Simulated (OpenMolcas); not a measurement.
# Property calculation of C$_{2}$H$_{2}$AlCl (part 1 of 4)

C$_{2}$H$_{2}$AlCl, computed with BMK/def2-TZVP, RKS, PCM solvent ethanol (OpenMolcas 26.06).

The geometry comes from this level: GFN2-xTB.

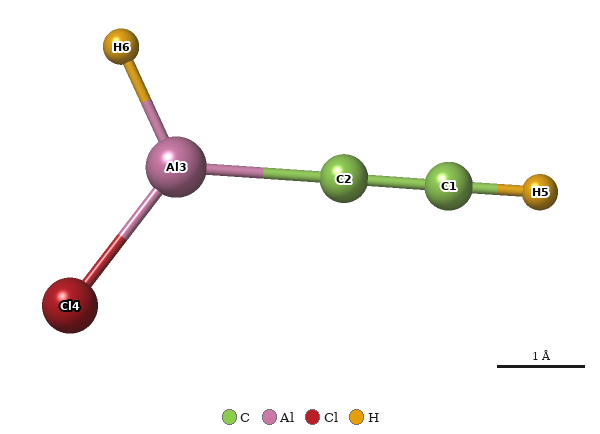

The input geometry (ball-and-stick view, seen on its broad side; atoms are numbered from 1 in the order of the input). Sticks mark near contacts.

## Input file
```
&GATEWAY
  COORD
  6
  angstrom
  C        0.299680       0.948010      -1.631220
  C        0.126410       0.375580      -0.577660
  Al      -0.150850      -0.550110       1.105130
  Cl      -1.152060      -2.297410       1.267140
  H        0.455950       1.450310      -2.546080
  H        0.420870       0.073620       2.382700
  BASIS=def2-TZVP
  GROUP=NoSym
  RF-INPUT
  PCM-Model
  Solvent=ethanol
  End of RF-Input

&SEWARD

&SCF
  KSDFT=2
  1.0 HYB_MGGA_X_BMK
  1.0 GGA_C_BMK
  PRORBITALS=1 2

&LOCALISATION
  PAO
```

Command:
```bash
export MOLCAS_MEM=1860
pymolcas test.inp > test.log
```

## Log
```
--- Start Module: gateway ---

                                              &GATEWAY

                       available to each process: 1.9 GB of memory, 1 thread

++    Symmetry information:
      ---------------------

                    Character Table for C1

                             E
                    a        1  x, y, xy, Rz, z, xz, Ry, yz, Rx, I
--

++    Basis set information:
      ----------------------

      Basis set label: C.DEF2-TZVP.........

      Electronic valence basis set:
      ------------------
      Associated Effective Charge   6.000000 au
      Associated Actual Charge      6.000000 au
      Nuclear Model: Point charge

      Shell  nPrim  nBasis  Cartesian Spherical Contaminant
         s      11       5        X
         p       6       3        X
         d       2       2                 X
         f       1       1                 X

      Basis set label: AL.DEF2-TZVP.........

      Electronic valence basis set:
      ------------------
      Associated Effective Charge  13.000000 au
      Associated Actual Charge     13.000000 au
      Nuclear Model: Point charge

      Shell  nPrim  nBasis  Cartesian Spherical Contaminant
         s      14       5        X
         p       9       5        X
         d       3       2                 X
         f       1       1                 X

      Basis set label: CL.DEF2-TZVP.........

      Electronic valence basis set:
      ------------------
      Associated Effective Charge  17.000000 au
      Associated Actual Charge     17.000000 au
      Nuclear Model: Point charge

      Shell  nPrim  nBasis  Cartesian Spherical Contaminant
         s      14       5        X
         p       9       5        X
         d       3       2                 X
         f       1       1                 X

      Basis set label: H.DEF2-TZVP.........

      Electronic valence basis set:
      ------------------
      Associated Effective Charge   1.000000 au
      Associated Actual Charge      1.000000 au
      Nuclear Model: Point charge

      Shell  nPrim  nBasis  Cartesian Spherical Contaminant
         s       5       3        X
         p       1       1        X
--

++    Molecular structure info:
      -------------------------

                    ************************************************
                    **** Cartesian Coordinates / bohr, angstrom ****
                    ************************************************

     Center  Label                x              y              z                     x              y              z
        1      C1               0.566313       1.791479      -3.082559              0.299680       0.948010      -1.631220
        2      C2               0.238880       0.709743      -1.091619              0.126410       0.375580      -0.577660
        3      AL3             -0.285065      -1.039557       2.088393             -0.150850      -0.550110       1.105130
        4      CL4             -2.177078      -4.341476       2.394548             -1.152060      -2.297410       1.267140
        5      H5               0.861621       2.740689      -4.811394              0.455950       1.450310      -2.546080
        6      H6               0.795329       0.139122       4.502650              0.420870       0.073620       2.382700

                    ***************************************
                    *    InterNuclear Distances / bohr    *
                    ***************************************

               1 C1            2 C2            3 AL3           4 CL4           5 H5            6 H6
    1 C1       0.000000
    2 C2       2.289368        0.000000
    3 AL3      5.956371        3.667022        0.000000
    4 CL4      8.668219        6.595834        3.817867        0.000000
    5 H5       1.994261        4.283605        7.950611       10.550656        0.000000
    6 H6       7.766475        5.650761        2.895717        5.775383        9.670779        0.000000

                    *******************************************
                    *    InterNuclear Distances / angstrom    *
                    *******************************************

               1 C1            2 C2            3 AL3           4 CL4           5 H5            6 H6
    1 C1       0.000000
    2 C2       1.211481        0.000000
    3 AL3      3.151976        1.940504        0.000000
    4 CL4      4.587024        3.490365        2.020328        0.000000
    5 H5       1.055317        2.266786        4.207282        5.583166        0.000000
    6 H6       4.109842        2.990254        1.532347        3.056201        5.117556        0.000000

                    **************************************
                    *    Valence Bond Angles / degree    *
                    **************************************
                          Atom centers                 Phi
                      2 C2       1 C1       5 H5       179.62
--

            Nuclear Potential Energy            152.23427531 au

--- Stop Module: gateway /rc=_RC_ALL_IS_WELL_ ---

--- Start Module: seward ---

                                              &SEWARD

                       available to each process: 1.9 GB of memory, 1 thread

               SEWARD will generate:
                  Multipole Moment integrals up to order  2
                  Kinetic Energy integrals
                  Nuclear Attraction integrals (point charge)
                  One-Electron Hamiltonian integrals
                  Velocity integrals
                  Reaction Field integrals (PCM)
                  Orbital angular momentum around ( -0.8241  -1.6705   1.0195 )
                  Velocity quadrupole around ( -0.8241  -1.6705   1.0195 )
                  Two-Electron Repulsion integrals

                   Integrals are discarded if absolute value <: 1.00E-14
                   Integral cutoff threshold is set to       <: 1.00E-16

            Nuclear Potential Energy            152.23427531 au

      Basis set specifications :
      Symmetry species         a
      Basis functions          148

--- Stop Module: seward /rc=_RC_ALL_IS_WELL_ ---
--- Module seward spent 9 seconds ---

--- Start Module: scf ---

                                                &SCF

                       available to each process: 1.9 GB of memory, 1 thread

 ###############################################################################
 ###     Minimized-density-differences option turned off!                    ###
 ###############################################################################
++    Input section:
      --------------

      Header of the integral files:

      Cartesian coordinates in angstrom:
      -----------------------------------------------------
      No.  Label        X            Y            Z
      -----------------------------------------------------
       1   C1         0.29968000   0.94801000  -1.63122000
       2   C2         0.12641000   0.37558000  -0.57766000
       3   AL3       -0.15085000  -0.55011000   1.10513000
       4   CL4       -1.15206000  -2.29741000   1.26714000
       5   H5         0.45595000   1.45031000  -2.54608000
       6   H6         0.42087000   0.07362000   2.38270000
      -----------------------------------------------------
      Nuclear repulsion energy =  152.23427531
--

++    Orbital specifications:
      -----------------------

      Symmetry species               1
                                     a
      Frozen orbitals                0
      Occupied orbitals             22
      Secondary orbitals           126
      Deleted orbitals               0
      Total number of orbitals     148
      Number of basis functions    148
--

      Molecular charge                           0.000

      Polarizable Continuum Model (PCM) activated
      Solvent: ethanol
      Version: Dielectric
      Average area for surface element on the cavity boundary: 0.4000 angstrom^2
      Minimum radius for added spheres: 0.2000 angstrom
      Calculation type: equilibrium

      Numerical integration parameters
      --------------------------------
      Radial quadrature type:                         MHL
      Size of radial grid:                            75
      Lebedev angular grid:                           29
      Angular grid pruned with the crowding factor:  3.00E+00
                                 and fading factor:  6.00E+00
      Screening threshold for integral computation:   1.00E-11
      Radial quadrature accuracy:                     1.00E-25
      Maximum batch size:                             128
      AO values are stored on disk
      The same grid will be used for all iterations.

      DFT functional specifications
      -----------------------------
      Using Libxc version: 6.2.2
      Please cite the following reference:
      S. Lehtola, C. Steigemann, M. J.T. Oliveira, and M. A.L. Marques.,  SoftwareX 7, 1–5 (2018) doi:10.1016/j.softx.2017.11.002

      * Boese-Martin for kinetics
      * Boese-Martin correlation for kinetics

++    Optimization specifications:
      ----------------------------

      SCF Algorithm: Conventional
      D(i)-D(i-1) density differences are used
      Number of density matrices in core                 5
      Maximum number of NDDO SCF iterations            400
      Maximum number of HF SCF iterations              400
      Threshold for SCF energy change             1.00E-09
      Threshold for density matrix                1.00E-04
      Threshold for Fock matrix                   1.50E-04
      Threshold for linear dependence             1.00E-09
      Threshold at which DIIS is turned on        1.50E-01
      Maximum depth in the DIIS procedure                5
      Maximum depth in the BFGS Hessian update          30
      Threshold at which QNR/C2DIIS is turned on  7.50E-02
      Threshold for Norm(delta) (QNR/C2DIIS)      1.00E-03
      All orbitals punched on: SCFORB
--

      Input vectors read from INPORB
      Orbital file label: *Guess orbitals

++ Convergence information
                                   [...]      iterations: Energy and convergence statistics

Iter     Tot. [...]      One-elec.       Two-elec.     Energy      Max Dij or  Max Fij      DNorm      TNorm      AccCon     Time
         Energy          Energy          Energy        Change      Delta Norm                                                in Sec.
   1  -779.819792366 -1071.376712483   309.809718198   0.00E+00    3.04E-01*   2.86E-01*    7.17E+00   1.39E+02   None         3.
   2  -780.154739801 -1076.550923484   314.648981765  -3.35E-01*   1.66E-01*   4.77E-02*    3.56E+00   1.40E+02   EDIIS        2.
   3  -780.166320898 -1074.275248558   312.361725741  -1.16E-02*   8.65E-02*   2.76E-02*    2.21E+00   1.40E+02   EDIIS        2.
   4  -780.216780391 -1074.794264817   312.830282507  -5.05E-02*   4.63E-02*   1.48E-02*    6.53E-01   1.40E+02   c2DIIS       2.
   5  -780.221151417 -1075.279388641   313.311035305  -4.37E-03*   9.17E-02*   1.63E-02*    4.11E-01   1.40E+02   QNRc2DIIS    2.
   6  -780.215693025 -1074.770833228   312.807938284   5.46E-03*   5.73E-02*   2.71E-02*    3.22E-01   1.40E+02   QNRc2DIIS    2.
   7  -780.224659103 -1074.973197866   313.001336844  -8.97E-03*   5.69E-03*   1.49E-03*    2.10E-01   1.40E+02   QNRc2DIIS    2.
   8  -780.224729807 -1075.025122106   313.053190380  -7.07E-05*   2.64E-03*   2.28E-04*    3.92E-02   1.40E+02   QNRc2DIIS    2.
   9  -780.224732937 -1075.032408734   313.060473879  -3.13E-06*   5.68E-04    1.41E-04     3.33E-02   1.40E+02   QNRc2DIIS    2.
  10  -780.224733599 -1075.024387454   313.052451937  -6.62E-07*   1.78E-04    4.68E-05     3.07E-03   1.40E+02   QNRc2DIIS    2.
  11  -780.224733644 -1075.024167902   313.052232339  -4.54E-08*   1.14E-04    1.39E-05     1.97E-03   1.40E+02   QNRc2DIIS    2.
  12  -780.224733650 -1075.024662799   313.052727230  -5.85E-09*   4.44E-05    3.52E-06     4.70E-04   1.40E+02   QNRc2DIIS    2.
  13  -780.224733650 -1075.024346690   313.052411121  -5.55E-10    7.99E-06    2.01E-06     2.04E-04   1.40E+02   QNRc2DIIS    2.

       Convergence after  13 Iterations
--

 *****************************************************************************************************************************
 *                                             SCF/KS-DFT Program, Final results                                             *
 *                                                       Final Results                                                       *
 *****************************************************************************************************************************

::    Total KS-DFT energy                            -780.2247336505
      One-electron energy                           -1075.0243466900
      Two-electron energy                             313.0524111206
      Nuclear repulsion energy                        -18.2527980812
      Kinetic energy (interpolated)                   777.9865187790
      Virial theorem                                    1.0028769327
      Total spin, S(S+1)                                0.0000000000
      Total spin, S                                     0.0000000000
      Max non-diagonal density matrix element           0.0000054628
      Max non-diagonal Fock matrix element              0.0000006560

      All orbitals with orbital energies smaller than  E(LUMO)+0.5 are printed

++    Molecular orbitals:
      -------------------

      Title: RKS-DFT orbitals

      Molecular orbitals for symmetry species 1: a
```

Time and hardware: the OpenMolcas run behind this (6 atoms in its input) took 49 s of wall time on one thread of Arm Neoverse V2. The host was shared with other jobs, which can slow a run.
